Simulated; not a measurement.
# CO (carbon monoxide): r2SCAN/aug-cc-pVTZ

What is the vertical ionisation energy of CO (carbon monoxide) at r2SCAN/aug-cc-pVTZ? 

Program for the calculation: unnamed code.

38 further runs of the same task are left out: 38 set aside as unsound or not needed.

**Experimental background.**

From NIST CCCBDB, for the gas: vertical ionisation energy 14.01 eV.

The results are compared with them further down.

### 1 The molecule

The species is CO (2 atoms), meant as a singlet with charge 0. As SMILES, `[C-]#[O+]`. The shape is that of a PBE0-D4/def2-TZVP optimisation.

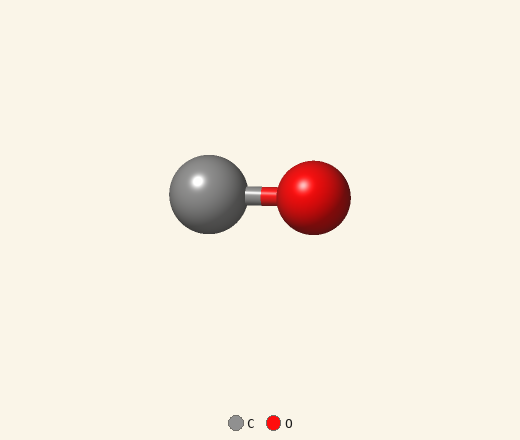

Viewed from a chosen angle; carbon grey, oxygen red.

### 2 The energy at r2SCAN/aug-cc-pVTZ

The input, run.yaml:

```yaml
crystal:
  periodic: [false, false, false]
  atoms:
    - {symbol: C, position_ang: [0.479900, -0.155100, 0.247200]}
    - {symbol: O, position_ang: [-0.479900, 0.155100, -0.247200]}
basis:
  gaussian:
    orbitals: aug-cc-pVTZ
total_charge: 0
output: {orbitals: {seedname: orbitals}}
accuracy: high
hamiltonian:
  xc: r2scan
```

The run is started by

```
$ dft run run.yaml --threads 1 --pin off --max-ram 3480MiB --events-out events.jsonl --progress --plain --runs-dir runs
```

Log:

```text
Warning: RAYON_NUM_THREADS=1 ignored (pool sized by the plan → 1); use --threads N
Functional definition: r2SCAN
  name "r2SCAN"
  parameter k0 = 0.174
  parameter k1 = 0.065
  parameter a1 = 4.9479
  exchange = r2scan_x(k0 = k0, k1 = k1, a1 = a1)
  correlation = r2scan_c
1246 factors; integrals over basis functions are off by at most 3.0e-9 eV
mean field evaluation 1: about -3080.9985 eV, gradient 3.6e1 eV
mean field evaluation 2: about -3074.8905 eV, gradient 6.9e1 eV
mean field evaluation 4: about -3082.9158 eV, gradient 8.3e-1 eV
mean field evaluation 8: about -3082.9193 eV, gradient 3.6e-2 eV
mean field evaluation 16: about -3082.9193 eV, gradient 3.5e-7 eV
mean field -3082.91926783 eV, -113.2951934148 hartree, gradient 1.5e-8 eV, S^2 0.000000; 0 other end points of the search recorded, 0 dependent functions left out
reference -3082.91926879 eV, -113.2951934504 hartree; 7, 7 occupied and 85, 85 virtual orbitals, 1246 factors
Total energy: -3082.91926879 eV, -113.2951934504 hartree
```

Wall time 3.3 s (1 thread of Arm Neoverse V2, shared host); peak memory 0.17 GiB.

### 3 The doublet cation, same level

The input, job.yaml:

```yaml
crystal:
  periodic: [false, false, false]
  atoms:
    - {symbol: C, position_ang: [0.479900, -0.155100, 0.247200]}
    - {symbol: O, position_ang: [-0.479900, 0.155100, -0.247200]}
basis:
  gaussian: {orbitals: aug-cc-pVTZ}
magnetization: {spin_polarized: true, initial_magnetization: 1}
accuracy: high
hamiltonian: {xc: r2scan}
total_charge: 1
output: {orbitals: {seedname: orbitals}}
```

The run is started by

```
$ dft run job.yaml --threads 1 --pin off --max-ram 3480MiB --events-out events.jsonl --progress --plain --runs-dir runs
```

Log:

```text
Warning: RAYON_NUM_THREADS=1 ignored (pool sized by the plan → 1); use --threads N
[... 7 set-up lines as earlier in the session ...]
1246 factors; integrals over basis functions are off by at most 3.0e-9 eV
mean field evaluation 1: about -3053.0368 eV, gradient 7.2e1 eV
mean field evaluation 2: about -2935.8158 eV, gradient 1.6e2 eV
mean field evaluation 4: about -3068.9781 eV, gradient 5.2e0 eV
mean field evaluation 8: about -3069.0798 eV, gradient 1.5e-1 eV
mean field evaluation 16: about -3069.0805 eV, gradient 3.2e-5 eV
mean field -3069.08050761 eV, -112.7866283570 hartree, gradient 1.5e-8 eV, S^2 0.779992; 0 other end points of the search recorded, 0 dependent functions left out
reference -3069.08050893 eV, -112.7866284057 hartree; 7, 6 occupied and 85, 86 virtual orbitals, 1246 factors
Total energy: -3069.08050893 eV, -112.7866284057 hartree
```

Wall time 5.1 s (1 thread of Arm Neoverse V2, shared host); peak memory 0.22 GiB.

### 4 Outcome

Level: r2SCAN/aug-cc-pVTZ.

| quantity | value |
| --- | --- |
| singlet CO: total energy | -113.29519 Eh |
| singlet CO: HOMO energy | -9.46 eV |
| singlet CO: LUMO energy | -1.63 eV |
| singlet CO: HOMO–LUMO gap | 7.83 eV |
| doublet cation: total energy | -112.78663 Eh |
| doublet cation: HOMO energy (highest over α and β) | -22.32 eV |
| doublet cation: LUMO energy (lowest over α and β) | -17.41 eV |
| doublet cation: ⟨S²⟩ | 0.780 |
| vertical ionisation energy (to the doublet cation) | 13.839 eV |

In words: Removing an electron at fixed nuclei costs 13.84 eV (1335 kJ/mol). −ε(HOMO) before ionisation, 9.46 eV, is 4.38 eV below this ionisation energy. The measured vertical value is 14.01 eV (NIST CCCBDB): this level is 0.17 eV (1.2 %) too low.
